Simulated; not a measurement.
# Run report: EuZnGe, single-point calculation

System: EuZnGe (P6₃/mmc, 6 atoms in the cell).
Method: DFT PBE+U, scalar-relativistic, plane waves, PAW, Ueff = 6 eV on Eu f, spin-polarised.

The structure derives from a Materials Project entry. Figures and captions count atoms from 1; the log counts them from 0 in places.

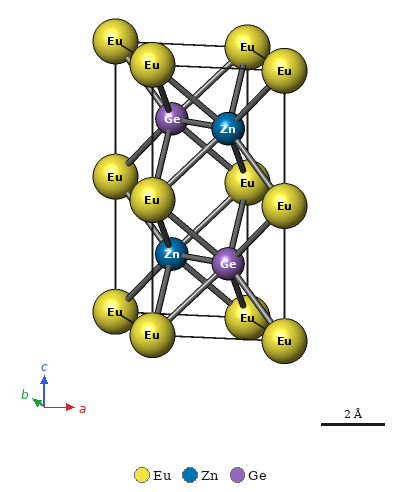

Figure 1. The structure (ball-and-stick view of the cell of the calculation, seen slightly off an axis). Near neighbours in the crystal (not all of them lie inside the picture): Eu has 6 Ge at 3.34 Å and 6 Zn at 3.34 Å; Zn has 6 Eu at 3.34 Å and 3 Ge at 2.52 Å; Ge has 6 Eu at 3.34 Å and 3 Zn at 2.52 Å.

### Input
```yaml
crystal:
  lattice:
    - [4.3584760656, 0.0, 0.0]
    - [-2.1792380328, 3.7745509946, 0.0]
    - [0.0, 0.0, 8.7916746862]
  atoms:
    - { symbol: Eu, position: [0.0, 0.0, 0.5], spin: 7.0 }
    - { symbol: Eu, position: [0.0, 0.0, 0.0], spin: -7.0 }
    - { symbol: Zn, position: [0.6666666667, 0.3333333333, 0.75] }
    - { symbol: Zn, position: [0.3333333333, 0.6666666667, 0.25] }
    - { symbol: Ge, position: [0.6666666667, 0.3333333333, 0.25] }
    - { symbol: Ge, position: [0.3333333333, 0.6666666667, 0.75] }
basis:
  ecutwfc: 420
  ecutrho_ratio: 4
kpoints:
  mp_grid: { grid: [10, 10, 6] }
hamiltonian:
  xc: pbe
  hubbard: { sites: [{ species: Eu, l: f, u_eff: 6.0 }] }
scf:
  occupations: { method: gaussian, width: 0.05 }
  lower_state_search: "off"
output:
  forces: true
  stress: true
  eigenvalues: true
  populations: true
  hubbard: { sites: [{ species: Eu, l: f }] }
magnetization:
  spin_polarized: true
checkpoint:
  read: start.run
  write: ck
  compress: false
  write_wavefunctions: false
  write_every: 100000
```

Hardware: 8 threads of Arm Neoverse V1, 24 GiB of memory available, shared host.

Launched with:
```bash
dft run input.yaml --threads 8 --pin off --max-ram 22528MiB --backend cpu --events-out ev --progress --plain --runs-dir out
```

### Log
```
Eu: projections on atomic orbitals take those of the free atom [Kr 4d10] 4f7 5s2 5p6 5d0 6s2, of charge +0.00 (hamiltonian.pseudopotentials.projection_atoms); the dataset's partial waves leave at most 1.0e-3 of an orbital's norm unspanned inside its sphere
Zn: projections on atomic orbitals take those of the free atom [Ar] 3d10 4s2, of charge +0.00 (hamiltonian.pseudopotentials.projection_atoms); the dataset's partial waves leave at most 6.8e-7 of an orbital's norm unspanned inside its sphere
Ge: projections on atomic orbitals take those of the free atom [Ar] 3d10 4s2 4p2, of charge +0.00 (hamiltonian.pseudopotentials.projection_atoms); the dataset's partial waves leave at most 1.2e-6 of an orbital's norm unspanned inside its sphere
Engine: dft, aarch64-unknown-linux-gnu
Pseudopotentials: kind: paw
Pseudopotential: Eu, paw, valence charge 17, recommended cutoff 420 eV (normal), Eu.paw
Pseudopotential: Zn, paw, valence charge 12, recommended cutoff 420 eV (normal), Zn.paw
Pseudopotential: Ge, paw, valence charge 14, recommended cutoff 420 eV (normal), Ge.paw
Functional definition: PBE
  parameter kappa = 0.804
  parameter beta = 0.06672455060314922
  exchange = pbe_x(kappa = kappa, mu = beta*pi^2/3)
  correlation = pbe_c(beta = beta)
Crystal: 6 atoms, lattice volume = 144.634 Å³
Basis set: ecut = 420 eV, 2843 PW (Γ), exchange–correlation on 60×60×120 points (8 copies of the dense FFT grid, shifted against one another)
Bands: 60, of which v1, the nominal top of the filled ones, is band 43 counted from 1 (42 counted from 0)
Symmetry: 12 space group operations
Space group: P-3m1 (ITA 164), of the structure as read, at distance tolerance 5.2e-5 Å
Magnetic group: BNS 194.269 (UNI 1499), of the structure as read, at distance tolerance 5.2e-5 Å
k-points: 72 of 600
Non-local potential: Eu, projectors of the file, l = 0: 3, l = 1: 2, l = 2: 2, l = 3: 3
Non-local potential: Zn, projectors of the file, l = 0: 2, l = 1: 2, l = 2: 3, l = 3: 1
Non-local potential: Ge, projectors of the file, l = 0: 2, l = 1: 2, l = 2: 3, l = 3: 1
PAW form: soft (Blöchl's): semilocal exchange-correlation on the pseudo side does not see the compensation charge
PAW one-centre angular grid: Eu, 590 points (default); XC on 64 Gauss nodes
PAW one-centre angular grid: Zn, 590 points (default); XC on 64 Gauss nodes
PAW one-centre angular grid: Ge, 590 points (default); XC on 64 Gauss nodes
Initial density: read from a saved state, or passed on in memory by an earlier SCF of this step, an earlier step, the calling program or the single point that the run made first
Stability of the state it starts from, as read at its close in the collinear treatment: not read negative (Ritz values of 1 − χ₀K, real part plus size of imaginary part, from 0.87 to 1.8, by its mixing steps under the symmetry group of the SCF that read it); nothing settles its magnetic order
Starting moments: Σ|m| = 14 μB on 2 of 6 sites; this step starts from the density that it was given
Initial wavefunctions: pseudopotential atomic-orbital guess
Functional: x = pbe(κ = 0.804, μ = 0.2195149727645171), c = pbe(β = 0.06672455060314922)
iter 1 solved again at ethr=3.97e-6 eV; its pass at ethr=3.10e-3 eV (dr2=3.41e-3 eV) is discarded
SCF iter   1: F=—  HF=-32763.891901 eV  |F-HF|=—  |Δ(HF+E_count)|=         —  Δρ=7.17e-4 (↑7.17e-4 ↓7.17e-4)  dr2=3.60e-3  dr2_m=2.52e-4  M=-0.000 μB ∫|m|=14.431 μB  β_m=0.30  ethr=3.97e-6  ⟨swp⟩=4.1  Hψ=60049  notcnv=0
preconditioner: auto → Kerker (q_TF=auto, 2.502 Å⁻¹)  [metal: Δε(μ)=0.081 eV  Ē_g=15.903 eV  σ=0.050 eV  W_gap=0.49  n_scr=36 (ndim 8)  ℏωp=28.0 eV  f_vac=0.000  D(μ)=1.87/eV (n_scr^D=4)]
spin=Collinear: Kerker preconditioning applied to the charge; magnetization (m = ρ↑ − ρ↓) channel mixes plain (no charge-response kernel on spin).
SCF iter   2: F=—  HF=-32763.891953 eV  |F-HF|=—  |Δ(HF+E_count)|=   5.22e-5  Δρ=5.52e-4 (↑5.52e-4 ↓5.52e-4)  dr2=2.37e-3  dr2_m=1.43e-4  M=-0.000 μB ∫|m|=14.423 μB  β_m=0.65  ethr=3.97e-6  ⟨swp⟩=1.0  Hψ=8645  notcnv=0
SCF iter   3: F=—  HF=-32763.892225 eV  |F-HF|=—  |Δ(HF+E_count)|=   2.72e-4  Δρ=2.79e-4 (↑2.79e-4 ↓2.79e-4)  dr2=6.41e-4  dr2_m=1.32e-5  M=-0.000 μB ∫|m|=14.402 μB  β_m=0.58  ethr=2.76e-6  ⟨swp⟩=2.1  Hψ=12075  notcnv=0
SCF iter   4: F=—  HF=-32763.892066 eV  |F-HF|=—  |Δ(HF+E_count)|=   1.59e-4  Δρ=1.00e-4 (↑1.00e-4 ↓1.00e-4)  dr2=7.42e-5  dr2_m=1.53e-6  M=0.000 μB ∫|m|=14.392 μB  β_m=0.72  ethr=7.46e-7  ⟨swp⟩=2.0  Hψ=12769  notcnv=0
SCF iter   5: F=—  HF=-32763.892063 eV  |F-HF|=—  |Δ(HF+E_count)|=   2.78e-6  Δρ=5.71e-5 (↑5.70e-5 ↓5.71e-5)  dr2=1.67e-5  dr2_m=1.43e-6  M=0.000 μB ∫|m|=14.391 μB  β_m=0.67  ethr=8.62e-8  ⟨swp⟩=2.0  Hψ=13178  notcnv=0
SCF iter   6: F=—  HF=-32763.892060 eV  |F-HF|=—  |Δ(HF+E_count)|=   2.60e-6  Δρ=2.15e-5 (↑2.15e-5 ↓2.14e-5)  dr2=2.32e-6  dr2_m=2.18e-7  M=0.000 μB ∫|m|=14.392 μB  β_m=0.77  ethr=1.94e-8  ⟨swp⟩=2.0  Hψ=14642  notcnv=0
SCF iter   7: F=—  HF=-32763.892061 eV  |F-HF|=—  |Δ(HF+E_count)|=   9.98e-7  Δρ=1.03e-5 (↑1.03e-5 ↓1.03e-5)  dr2=4.98e-7  dr2_m=4.53e-8  M=0.000 μB ∫|m|=14.393 μB  β_m=0.80  ethr=2.70e-9  ⟨swp⟩=2.0  Hψ=14155  notcnv=0
SCF iter   8: F=—  HF=-32763.892062 eV  |F-HF|=—  |Δ(HF+E_count)|=   2.88e-7  Δρ=4.35e-6 (↑4.35e-6 ↓4.34e-6)  dr2=1.02e-7  dr2_m=3.94e-9  M=0.000 μB ∫|m|=14.393 μB  β_m=0.77  ethr=5.79e-10  ⟨swp⟩=2.2  Hψ=14669  notcnv=0
SCF iter   9: F=-32763.892062 eV  HF=-32763.892062 eV  |F-HF|=3.14e-9  |Δ(HF+E_count)|=   1.43e-9  Δρ=1.56e-6 (↑1.56e-6 ↓1.55e-6)  dr2=1.49e-8  dr2_m=3.64e-10  M=0.000 μB ∫|m|=14.393 μB  ethr=1.16e-10  ⟨swp⟩=8.6  Hψ=39245  notcnv=0
SCF 1 converged in 9 iterations: F = -32763.892062 eV  dr2 = 1.49e-8
  greatest PAW one-centre occupation: 1.000 electrons in one spin orbital (limit 2), on the Eu atom at site 0 (counted from 0), in its partial waves of l = 0
SCF converged after 9 iterations
Magnetization: 0.0000 μB (43.0000 up, 43.0000 down)
Absolute magnetization: 14.3969 μB (∫|ρ↑−ρ↓|, with the PAW one-centre terms)
Spin contamination: 7.0564 ħ² per cell (⟨S²⟩ above its minimum at these occupations)
Per-site moments (μB) at R_I (Å): [(6.946114587177253, 1.3782038620353187), (-6.946114577664664, 1.3782038620353187), (6.370339336599999e-9, 1.0380015235144568), (6.370339895608947e-9, 1.0380015235144568), (-2.413319563316706e-8, 1.0380015235144568), (-2.413319577469186e-8, 1.0380015235144568)]
Free energy (F): -32763.892062 eV
Harris-Foulkes:  -32763.892062 eV  (|F-HF|=3.14e-9)
Internal energy: -32763.889571 eV  (E = F + TS)
E sigma→0 (E₀):  -32763.890816 eV
Entropy (-TS):   -0.002491 eV (-0.415 meV/atom)
Fermi energy:    10.141857 eV
--- Per-component energies (eV) ---
  E_band       = -217.685007
  E_kinetic    = 1185.668916
  E_local      = -12008.779528  (includes V_loc(G=0)·N_el)
  E_nonlocal   = 3014.690566
  E_hartree    = 5065.821763
  E_xc         = -780.255868
  E_vxc        = -639.186156  (∫ρ·V_xc dr)
  E_hubbard    = 0.226893  (on-site DFT+U / exact-exchange correction)
  E_vhub       = -41.427688  (the Hubbard potential's part of the band-sum identity)
  E_paw        = -20470.229504  (= ΣΔE_a)
  E_vpaw       = -1860.285479  (= ΣTr[D̂ρ^β])
  E_aug_tail   = -0.000252  (compensation charges beyond the density's cutoff)
  E_ewald      = -8771.032556
  E_smearing   = -0.002491  (= −TS)
  E_closure    = 0.000000  (closes the sum)
  Σ components = -32763.892062   (vs F -32763.892062, Δ=0.00e0)
--- Forces (eV/Å), atoms counted from 1 ---
  atom   1  Eu    -0.00000000     0.00000000     0.00000000
  atom   2  Eu     0.00000000    -0.00000000     0.00000000
  atom   3  Zn    -0.00000000     0.00000000    -0.00000003
  atom   4  Zn     0.00000000    -0.00000000     0.00000003
  atom   5  Ge     0.00000000     0.00000000     0.00000007
  atom   6  Ge     0.00000000    -0.00000000    -0.00000007
  max |Σ_I F_I| component: 1.85e-17 eV/Å
--- Stress (GPa, compression-positive) ---
        0.132505       0.000000      -0.000000
       -0.000000       0.132505      -0.000000
       -0.000000       0.000000      -0.024125
  P = ⅓ Tr σ = 0.0803 GPa (0.803 kbar)
--- Band table (eV; the first three rows and the last of 144) ---
  k-point 0 ↑: bands = ["-30.3974", "-27.2578", "-13.7320", "-13.7320", "-13.7316", "-13.7316", "-13.6999", "-13.6999", "-13.6996", "-13.6996", "-13.6967", "-13.6965", "-9.3198", "-9.2112", "-9.2112", "-7.0119", "-6.8476", "-6.8476", "0.4012", "1.0765", "2.6882", "2.6882", "2.7109", "2.7109", "2.8191", "2.8191", "2.8450", "2.8450", "2.8660", "3.0515", "6.3308", "7.8812", "7.9225", "7.9529", "7.9529", "8.0343", "8.0343", "8.0848", "9.6078", "9.6078", "9.8910", "10.5343", "10.7490", "10.7490", "10.9922", "11.1767", "11.8414", "11.8414", "12.7070", "12.7070", "14.4017", "14.4569", "14.4569", "14.4812", "14.4812", "14.7860", "15.4637", "15.4899", "15.4899", "16.9593"]
  k-point 1 ↑: bands = ["-30.3974", "-27.2579", "-13.7320", "-13.7320", "-13.7316", "-13.7316", "-13.6999", "-13.6999", "-13.6996", "-13.6996", "-13.6967", "-13.6965", "-9.3194", "-9.2112", "-9.2112", "-7.0129", "-6.8476", "-6.8476", "0.4426", "1.0270", "2.6897", "2.6897", "2.7094", "2.7094", "2.8208", "2.8208", "2.8432", "2.8432", "2.8724", "3.0287", "6.4821", "7.8782", "7.9149", "7.9513", "7.9513", "8.0340", "8.0340", "8.0848", "9.2905", "9.6560", "9.6560", "10.6264", "10.6264", "10.9845", "11.1370", "11.1878", "11.9097", "11.9097", "12.8895", "12.8895", "13.7445", "13.7445", "14.1015", "14.7375", "15.2807", "15.2807", "15.3145", "15.3145", "15.8175", "16.5820"]
  k-point 2 ↑: bands = ["-30.3974", "-27.2579", "-13.7319", "-13.7319", "-13.7317", "-13.7317", "-13.6999", "-13.6999", "-13.6996", "-13.6996", "-13.6967", "-13.6966", "-9.3187", "-9.2112", "-9.2112", "-7.0148", "-6.8476", "-6.8476", "0.5581", "0.8952", "2.6938", "2.6938", "2.7053", "2.7053", "2.8255", "2.8255", "2.8385", "2.8385", "2.8925", "2.9783", "6.8949", "7.8242", "7.8968", "7.9483", "7.9483", "8.0334", "8.0334", "8.0848", "8.5530", "9.7902", "9.7902", "10.3691", "10.3691", "11.0283", "11.1760", "11.8895", "12.1000", "12.1000", "13.0784", "13.0784", "13.4033", "13.4033", "13.4864", "14.8078", "14.8078", "14.8474", "15.9307", "16.2371", "16.2371", "16.6299"]
  k-point 71 ↓: bands = ["-30.3920", "-27.2496", "-13.7318", "-13.7317", "-13.7308", "-13.7308", "-13.7008", "-13.7007", "-13.7006", "-13.7004", "-13.6944", "-13.6944", "-9.3202", "-9.2932", "-9.2799", "-7.0028", "-6.9641", "-6.9512", "1.6706", "1.6789", "2.7660", "2.7663", "2.7956", "2.7958", "2.8207", "2.8222", "2.8339", "2.8348", "3.4505", "3.4563", "5.2028", "5.2075", "7.1799", "7.2792", "8.0079", "8.0209", "8.0337", "8.0410", "8.0594", "8.0705", "8.0799", "9.2980", "9.3340", "10.4515", "10.5249", "13.5817", "14.0116", "14.2602", "14.4056", "14.4518", "14.7091", "14.9347", "15.1524", "15.1596", "15.5460", "16.2163", "16.3210", "17.9636", "18.2498", "18.3060"]
Occupation matrices written to [file]
--- Löwdin populations: 6 sites ---
  site symbol       q [e]    m [muB]
     0     Eu     17.0095     7.1546
     1     Eu     17.0095    -7.1546
     2     Zn     10.7447     0.0000
     3     Zn     10.7447     0.0000
     4     Ge     15.0425    -0.0000
     5     Ge     15.0425    -0.0000
  spilling = 0.004727 (of n_electrons = 86.000000)
--- Occupation matrices: 2 shells (run DFT+U table (all-electron-ortho-atomic); ε = 4.91e-3) ---
  Eu0 f_4F: site group D3d (-3m)
  Eu0 f_4F up     Tr n = 6.9711  λ = 0.994 0.994 0.995 0.997 0.997 0.997 0.998  [7× z3 0.14 Eu(0.57)]
  Eu0 f_4F dn     Tr n = 0.0091  λ = 0.001 0.001 0.001 0.001 0.001 0.002 0.002  [7× z3 0.14 Eu(0.57)]
  Eu1 f_4F: site group D3d (-3m)
  Eu1 f_4F up     Tr n = 0.0091  λ = 0.001 0.001 0.001 0.001 0.001 0.002 0.002  [7× z3 0.14 Eu(0.57)]
  Eu1 f_4F dn     Tr n = 6.9711  λ = 0.994 0.994 0.995 0.997 0.997 0.997 0.998  [7× z3 0.14 Eu(0.57)]
  Tr n, λ and their labels are of the run-group-symmetrised matrices; stabiliser: 24 of 48 elements of G0×{1,Θ} (closed), max defect 4.0e-9 at τ = 1.0e-3
```

### File populations.tsv
```
# site	symbol	l	j	q_up	q_dn
# orbitals = lowdin
# n_electrons = 86.000000
# spilling = 0.004727
# projection_atom_Eu: [Kr 4d10] 4f7 5s2 5p6 5d0 6s2
# projection_atom_Zn: [Ar] 3d10 4s2
# projection_atom_Ge: [Ar] 3d10 4s2 4p2
0	Eu	0_5S	-	0.981014	0.984293
0	Eu	0_6S	-	0.256135	0.227386
0	Eu	1_5P	-	2.993867	2.988400
0	Eu	2_5D	-	0.876731	0.715755
0	Eu	3_4F	-	6.974318	0.011642
1	Eu	0_5S	-	0.984293	0.981014
1	Eu	0_6S	-	0.227386	0.256135
1	Eu	1_5P	-	2.988400	2.993867
1	Eu	2_5D	-	0.715755	0.876730
1	Eu	3_4F	-	0.011642	6.974318
2	Zn	0_4S	-	0.401637	0.401637
2	Zn	2_3D	-	4.970723	4.970723
3	Zn	0_4S	-	0.401637	0.401637
3	Zn	2_3D	-	4.970723	4.970723
4	Ge	0_4S	-	0.742813	0.742813
4	Ge	1_4P	-	1.779709	1.779709
4	Ge	2_3D	-	4.998719	4.998719
5	Ge	0_4S	-	0.742813	0.742813
5	Ge	1_4P	-	1.779709	1.779709
5	Ge	2_3D	-	4.998719	4.998719
```

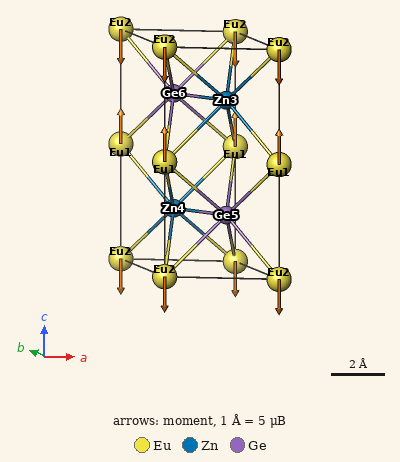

Figure 2. Magnetic moments of the sites as orange arrows (ball-and-stick view of the cell of the calculation, seen slightly off an axis; atoms are numbered from 1 in the order of the input); small moments hardly show. The run is collinear, so the axis drawn is arbitrary. Site moments: Eu1 (6.95 μB); Eu2 (−6.95 μB). They are counted near the atoms and needn't add up to the moment of the cell.

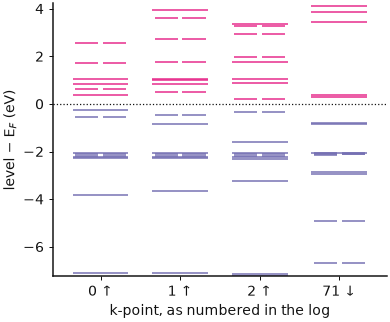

Figure 3. Kohn–Sham levels near the Fermi level (dotted) at the few k-points that the log prints; levels within 0.02 eV of each other stand side by side. The system is metallic on the full mesh.

### Summary

```json
{"quantity": "outcome", "value": "converged"}
{"quantity": "space group (tolerance 0.01 Å)", "value": "P6₃/mmc (194)"}
{"quantity": "electrons treated", "value": "86"}
{"quantity": "free energy", "value": "−32763.8921 eV"}
{"quantity": "Fermi energy", "value": "10.142 eV"}
{"quantity": "gap on the k-point mesh", "value": "none (metallic)"}
{"quantity": "net moment of the cell", "value": "0.00 μB"}
{"quantity": "integrated absolute moment", "value": "14.40 μB"}
{"quantity": "pressure", "value": "0.08 GPa"}
{"quantity": "largest force (length of the vector)", "value": "under 0.001 eV/Å"}
{"quantity": "wall time", "value": "17 s (CPU time 2.1 min)"}
{"quantity": "peak memory", "value": "1.7 GiB"}
```

### Remarks

DFT+U on an f shell has many self-consistent states, and spin–orbit coupling is left out here.
